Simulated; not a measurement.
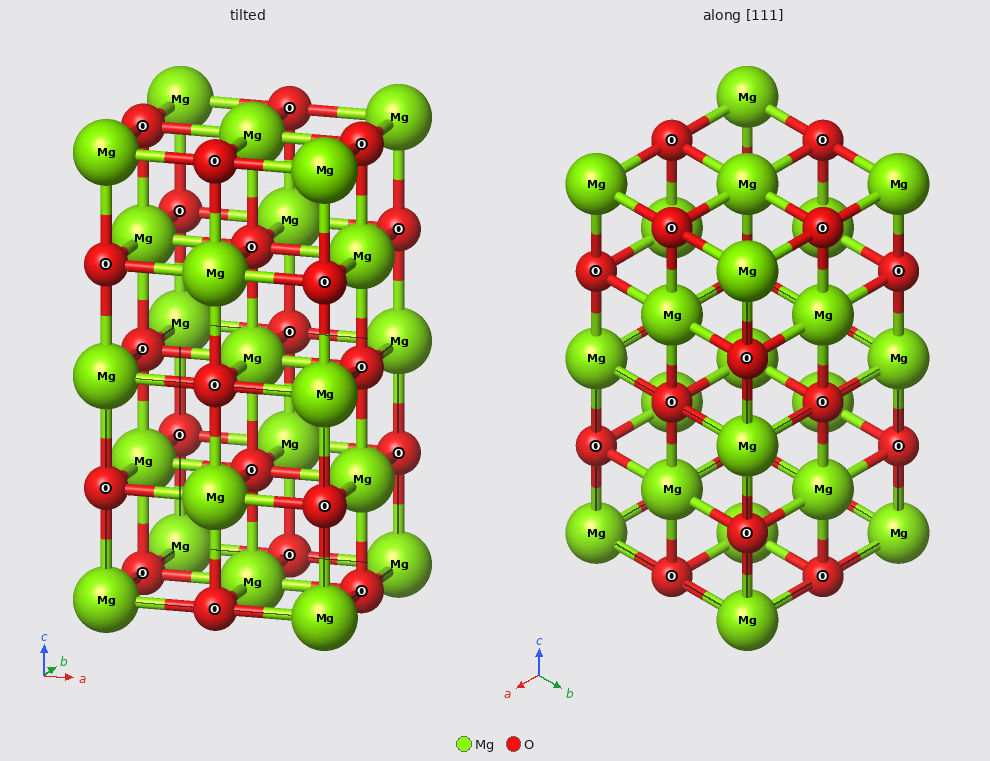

Structure drawing (ball-and-stick), viewed slightly off an axis and along [111]. Solid lines give the conventional unit cell, repeated here 1×1×2 times. Cell: a = 4.049 Å, b = 4.049 Å, c = 4.049 Å, α = 90.00°, β = 90.00°, γ = 90.00°.

- Its composition is MgO.
- It belongs to space group Fm-3m (No. 225) and has a face-centred cubic lattice.
- Prototype: rock salt (NaCl type).
- Content of the cell: 4 Mg, 4 O (Z = 4).
- Each Mg is bonded to six O in an octahedral arrangement at about 2.0 Å. Around each O lie six Mg in an octahedral arrangement at about 2.0 Å.
- The bonds build a three-dimensional framework.

The model was built from a measured structure from the Crystallography Open Database. It was relaxed with DFT PBE, scalar-relativistic, plane waves, PAW under a constraint or pressure on the cell, so some stress remains.

At this level of theory the cell isn't at rest (compressed, at 30 GPa), so its distances can differ from those at equilibrium, the more so the softer the solid.

Time and hardware: the PBE cell relaxation behind this (2 atoms in its input) took 14 s of wall time on one thread of Intel Xeon at 2.7 GHz, with a peak memory of 0.3 GiB. The host was shared, so the time is rough. The program was a development build.
